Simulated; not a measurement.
# Charge state +1 of V_Cl in KCl (Fm-3m), part 2 of 2

Aim: the structure, spin and electronic states of V_Cl in KCl (Fm-3m) with charge +1. The model is a cell of 32 host atoms with 1 Cl taken out.

Plane-wave PAW DFT, PBE; relaxation and single points of a defect supercell at fixed charge in a uniform background.

So far: Set-up; Relaxing the atoms, PBE.

**3. Single point**

Level of this step: plane-wave PAW DFT, PBE; single point of a charged defect supercell on the structure relaxed with PBE; PAW set soft_1.

This run also reports how far each state near the gap is spread.

Contents of qp1.point/input.yaml:

```yaml
crystal:
  checkpoint: "../qp1.relax.run"
  host: checkpoint
total_charge: 1
basis:
  ecutwfc: 420
  xc_grid: 2
hamiltonian:
  xc: pbe
  pseudopotentials: { kind: paw, paw: { folder: soft_1 } }
kpoints:
  mp_grid: { grid: [1, 1, 1], shift: [0.25, 0.25, 0.25] }
scf:
  occupations: { method: fixed }
  max_iter: 80
output:
  forces: true
  eigenvalues: true
  charged_corrections:
    epsilon: 2.28
    static_epsilon: 5.56
    defect_position: [0.5, 0.5, 0.5]
  eigenstates: { localisation: true }
  populations: true
  band_densities: [{ bands: [v1, v1] }, { bands: [c1, c1] }]
  write_density: true
  write_potential: true
  volumetric_format: npy
  elf: true
checkpoint:
  read: "../qp1.relax.run"
  write: "../qp1.point.run"
  compress: false
  write_wavefunctions: false
  write_every: 100000
```

The run is started by

```
dft run input.yaml --threads 4 --pin off --max-ram 15073MiB --backend cpu --events-out ev --progress --plain --runs-dir out
```

Numbers of over 12 decimals in the logs are rounded to 6 here.

The program printed:

```text
[...]
crystal.checkpoint: the structure is that of <dir>, a `relax` run, at its step 4: its result, under pbe at a charge of 1 e; 31 atoms read, 0 with a starting moment; crystal.structure_sha256 for this input is
[...]
Crystal: 31 atoms, lattice volume = 1037.757 Å³
Basis set: ecut = 420 eV, 20377 PW (Γ), exchange–correlation on 150×150×150 points (8 copies of the dense FFT grid, shifted against one another)
Bands: 155, of which v1, the nominal top of the filled ones, is band 124 counted from 1 (123 counted from 0)
Symmetry: 1 space group operations
[...]
k-points: 1
[...]
SCF iter   1: F=—  HF=-40860.601386 eV  |F-HF|=—  |Δ(HF+E_count)|=         —  Δρ=1.74e-6  dr2=3.61e-8  ethr=4.62e-11  ⟨swp⟩=3.0  Hψ=382  notcnv=0
[...]
SCF iter   2: F=-40860.601386 eV  HF=-40860.601386 eV  |F-HF|=1.01e-8  |Δ(HF+E_count)|=   1.12e-8  Δρ=8.77e-7  dr2=7.51e-9  ethr=1.46e-11  ⟨swp⟩=9.0  Hψ=947  notcnv=0
SCF 1 converged in 2 iterations: F = -40860.601386 eV  dr2 = 7.51e-9
[...]
WARN: The input density's exchange-correlation potential varies sharply where the density is thin. Do not read a vacuum level from v_tot or v_xc, or from such a field of the output density. [...]
SCF converged after 2 iterations
Free energy (F): -40860.601386 eV
[...]
Internal energy: -40860.601386 eV  (E = F + TS)
E sigma→0 (E₀):  -40860.601386 eV
Fermi energy:    0.373167 eV
[...]
--- Forces (eV/Å), atoms counted from 1 ---
  atom   1  K     -0.00090199     0.00253499     0.00024816
  atom   2  K      0.00063316     0.00151741    -0.00165503
  [... 3 atoms left out ...]
  atom   6  K     -0.00038177     0.00193584     0.00707910
  atom   7  K      0.00226509     0.00581123    -0.00094854
  [... 2 atoms left out ...]
  atom  10  K      0.00965252     0.00197169     0.00005299
  [... 1 atom left out ...]
  atom  12  K     -0.00540941     0.00092566    -0.00082865
  [... 2 atoms left out ...]
  atom  15  K      0.00140270    -0.00576011    -0.00110470
  atom  16  K      0.00254002    -0.00071404    -0.00950125
  [... 4 atoms left out ...]
  atom  21  Cl    -0.00080142     0.00163348     0.00114180
  [... 4 atoms left out ...]
  atom  26  Cl     0.00117968     0.00099815     0.00051569
  [... 2 atoms left out ...]
  atom  29  Cl    -0.00075642    -0.00286594     0.00016495
  atom  30  Cl     0.00055223    -0.00181224     0.00033218
  [... 1 atom left out ...]
  max |Σ_I F_I| component: 7.17e-6 eV/Å
--- Charged-cell corrections in eV (Makov–Payne, q = +1.000 e, ε = 2.280 of the electrons, 5.560 with the ions) ---
[...]
E_corr1          = +0.900924  (monopole, q²α_M/2εL)
  F Makov-Payne    = n/a  (the rows are of the electrons' constant alone; dft place-levels tells what screens the charge)
[...]
--- Band table (eV) ---
[...]
--- Löwdin populations: 31 sites ---
  site symbol       q [e]
     0      K      8.2370
     1      K      8.2332
  [... 3 atoms left out ...]
     5      K      8.2199
     6      K      8.2199
  [... 2 atoms left out ...]
     9      K      8.2199
  [... 1 atom left out ...]
    11      K      8.2199
  [... 2 atoms left out ...]
    14      K      8.2199
    15      K      8.2199
  [... 4 atoms left out ...]
    20     Cl      7.7014
  [... 4 atoms left out ...]
    25     Cl      7.7014
  [... 2 atoms left out ...]
    28     Cl      7.7014
    29     Cl      7.7014
  [... 1 atom left out ...]
  spilling = 0.003274 (of n_electrons = 248.000000)
--- Band densities, each state counted as filled ---
  window                                       electrons  max residual (eV)  cut levels
  bands: [v1, v1]                               2.000000             2.5e-9           1
  bands: [c1, c1]                               2.000000             6.0e-5           0
```

The job ended after 7.2 s (4 threads of Arm Neoverse V1, shared host; peak memory 1.1 GiB; 27 s of CPU time).

From eigenstates.tsv, first k-point; energies on the run's zero. The participation number counts the atoms that a state is spread over, of 31; bands count from 0.

```tsv
spin	band	energy (eV)	occupation	participation	largest share on	share
both	118	0.357	2.00	12.4	Cl29	0.12
both	119	0.358	2.00	12.5	Cl30	0.12
both	120	0.358	2.00	12.8	Cl20	0.11
both	121	0.372	2.00	11.9	Cl20	0.12
both	122	0.373	2.00	12.3	Cl24	0.13
both	123	0.373	2.00	11.9	Cl26	0.12
both	124	5.428	0.00	9.8	K12	0.13
both	125	6.607	0.00	24.5	K10	0.07
both	126	6.607	0.00	24.7	K7	0.07
both	127	6.608	0.00	25.3	K6	0.07
both	128	7.452	0.00	28.4	K11	0.05
```

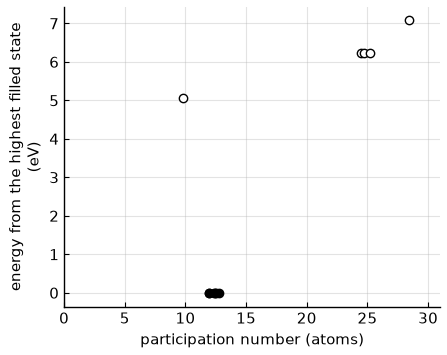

States next to the filling edge at the first k-point: energy against spread. Filled marks are occupied, open marks empty.

Under PBE at one point at (¼, ¼, ¼), the highest filled state is spread over 12 of 31 atoms, and the lowest empty one, 5.05 eV above it, is spread over 10 of 31 atoms.

Valence electrons by atom (Löwdin), nearest atoms first, with the excess over far atoms of the same element, which can also hold differences between inequivalent host sites (the log counts sites from 0):

```tsv
atom	distance from the centre (Å)	electrons	excess
K15	3.38	8.220	-0.015
K10	3.38	8.220	-0.015
K6	3.38	8.220	-0.015
K7	3.38	8.220	-0.015
K16	3.38	8.220	-0.015
K12	3.38	8.220	-0.015
Cl29	4.44	7.701	0.000
Cl26	4.44	7.701	0.000
```

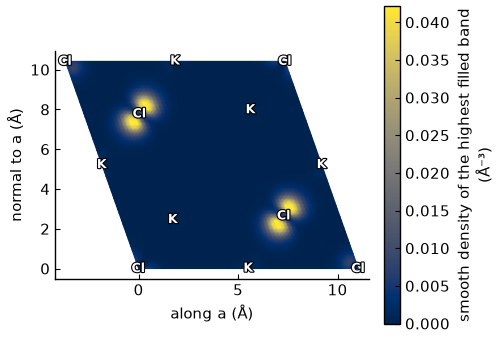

Smooth density of the highest filled band in the ac plane at fractional y = 0.500, through the centre, with atoms of K and Cl within 0.45 Å of it.

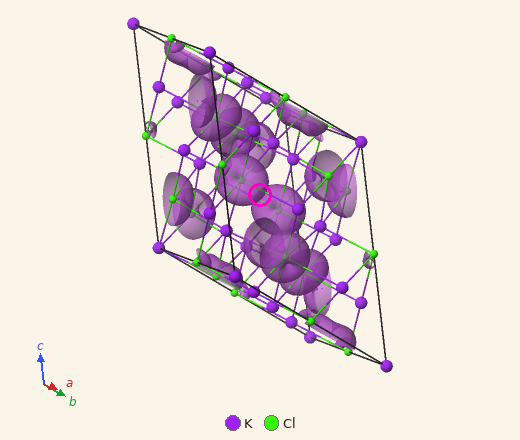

Surface of smooth density of the highest filled band = 0.0062 Å⁻³, which holds about 70 % of the integral of its size. A ring marks the centre wherever it is empty. Bonds to atoms that aren't drawn are left out.

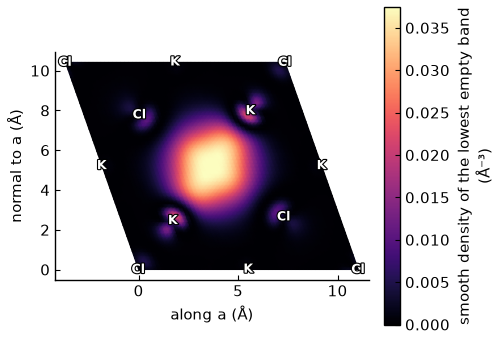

Smooth density of the lowest empty band in the ac plane at fractional y = 0.500, through the centre, with atoms of K and Cl within 0.45 Å of it.

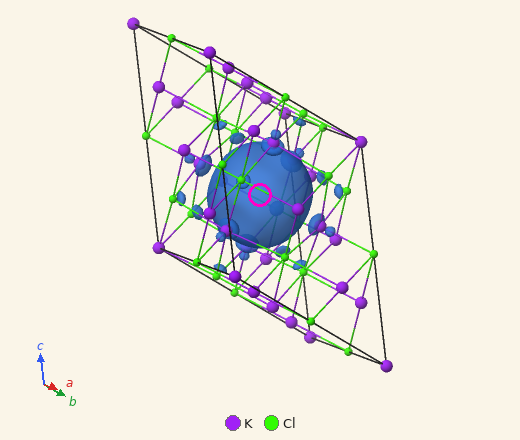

Surface of smooth density of the lowest empty band = 0.0084 Å⁻³, which holds about 70 % of the integral of its size. A ring marks the centre wherever it is empty. Bonds to atoms that aren't drawn are left out.

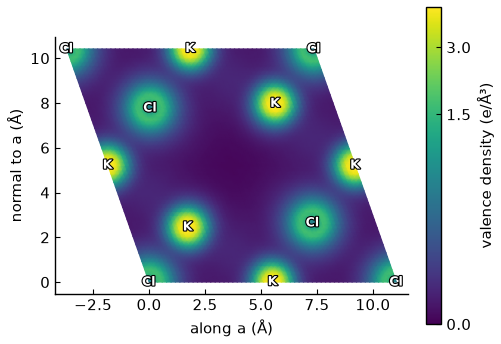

Valence density in the ac plane at fractional y = 0.500, through the centre, with atoms of K and Cl within 0.45 Å of it. It is the smooth field of the valence electrons, not physical close to the nuclei. The colour scale is stretched toward low values.

**4. A series in k-mesh**

Contents of qp1.s0/input.yaml:

```yaml
crystal:
  checkpoint: "../qp1.relax.run"
  host: checkpoint
total_charge: 1
basis:
  ecutwfc: 420
  xc_grid: 2
hamiltonian:
  xc: pbe
  pseudopotentials: { kind: paw, paw: { folder: soft_1 } }
kpoints:
  mp_grid: { grid: [1, 1, 1] }
scf:
  occupations: { method: fermi_dirac, width: 0.01 }
  max_iter: 80
output:
  forces: true
  eigenvalues: true
  charged_corrections:
    epsilon: 2.28
    static_epsilon: 5.56
    defect_position: [0.5, 0.5, 0.5]
checkpoint:
  read: "../qp1.relax.run"
  write: "../qp1.s0.run"
  compress: false
  write_wavefunctions: false
  write_every: 100000
```

Single points on the same structure, on Arm Neoverse V1, shared host:

```tsv
setting	threads	energy less the last (eV)	largest force (eV/Å)	SCF cycles	time	peak memory (GiB)
1x1x1 Gamma	4	0.1086	0.007	5	4.4 s	0.86
1x1x1 zone corner	4	0.0937	0.008	5	4.4 s	1.1
2x2x2 Gamma	4	0.0001	0.006	4	27 s	3.3
2x2x2 shifted	4	0.0000	0.006	4	34 s	2.9
3x3x3 Gamma	4	0.0000	0.006	4	1.8 min	3.8
```

From the caveats of place-levels on the PBE run of this state at one point at (¼, ¼, ¼), each cut to its opening words:

- charge +1: its alignment with the host at atomic sites is doubtful: the mean over the far sites moves by +0.2660 eV from their farther parts to their nearer, more than [...]

**5. Outcome**

- charge: +1
- total moment: none, the run has no spin polarisation
- energy gained in the first finished relaxation of this state as set up: 0.53 eV, from the randomly displaced start
- largest displacement from the ideal sites: 0.19 Å
- atoms nearest to the centre: K 3.38, K 3.38, K 3.38, K 3.38, K 3.38, K 3.38 Å
- correction by place-levels, image charge and alignment (PBE): 0.16 eV
- highest filled state at the first k-point: spread over 12 of 31 atoms
- lowest empty state at the first k-point: 5.05 eV above it, spread over 10 of 31 atoms

What this shows: At charge +1 the cell relaxes by 0.53 eV from its start (a figure that depends in part on that start) in its first finished relaxation; after the last one (PBE) atoms stand up to 0.19 Å from the ideal sites; at the first k-point the highest filled state is spread over 12 of 31 atoms and the lowest empty one lies 5.05 eV above it. place-levels (PBE) holds charge +1 at 0 μB, and puts (+1/0) at 4.10 eV above the valence top, with a gap of 5.05 eV. The energy fell by 0.527 eV from the randomly displaced start; against the sites as typed, K10 ends farthest off, by 0.19 Å, once the mean shift is taken out. Against a neutral run at the same places, place-levels reads the difference in charge as narrow (0.85 Å where it is widest against the cell, wide from 1.56 Å); the carrier so read can be that of either run. Limits: one k-point off the zone centre stands for the whole zone; PBE makes the gap too small and tends to spread out bound carriers.

[Logs are printed without paths, hosts, clocks, repeated set-up lines and the standing remarks that a program may print on its own settings, such as how far it seeks lower states.]

[Hosts, paths, dates, database ids (printed as entryN), source tags and the programs' standing remarks are cut or masked in the printed files.]

[A defect's name tells the site on which it was built; relaxed atoms can leave that site.]

[For some hosts the program warned that the k-mesh of the response run may be too coarse for force constants and the static dielectric constant; such warnings are not shown here.]
